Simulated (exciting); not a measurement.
Al

```
Al
1.0
     4.04961    0.00000    0.00000
     0.00000    4.04961    0.00000
     0.00000    0.00000    4.04961
Al
4
Direct
  0.00000 0.00000 0.00000
  0.50000 0.50000 0.00000
  0.50000 0.00000 0.50000
  0.00000 0.50000 0.50000
```

Space group Fm-3m.

Theory: Kohn-Sham DFT of a periodic cell, PW91, all-electron LAPW+lo, shipped species files in exciting.

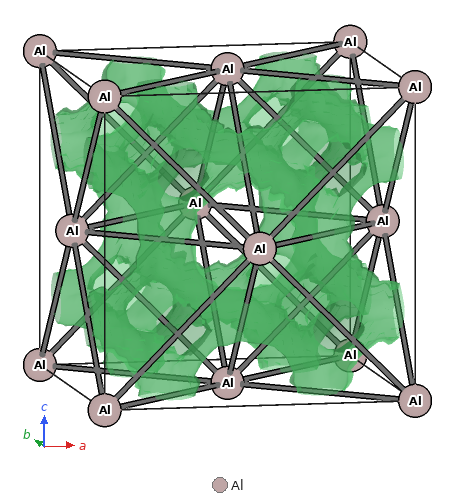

Figure 1. Isosurface of the ELF at 0.55 (green), seen slightly off an axis. Only the valence region is drawn (cores and ρ < 0.01 e/Å³ removed). Sticks mark near contacts.

**Where are the electrons localised?**

At this value the surface marks out one network that runs through the whole crystal, counted in one cell of 4 atoms. Any copies at cell faces, edges or corners count once. There are no localised bonds or lone pairs at this value. Profiles from the grid: Al–Al (2.86 Å): the ELF is about 0.60 at the midpoint.

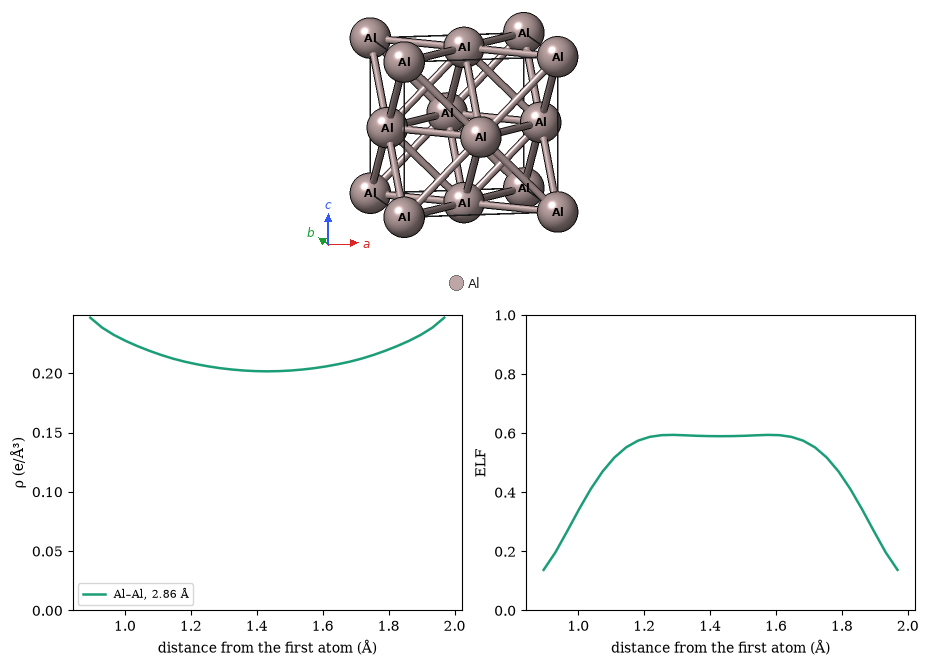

Figure 2. Total electron density and ELF along straight lines between neighbouring atoms. The curves leave out the atomic cores. The structure is drawn too.

**What can be read from the curves?**

Al–Al (2.86 Å): ρ at the midpoint is about 0.2 e/Å³; the ELF is about 0.60 at the midpoint.

Time and hardware: the PW91 band structure behind this needed 18 s of wall time on one thread of Arm Neoverse V1. The host was shared with other jobs.
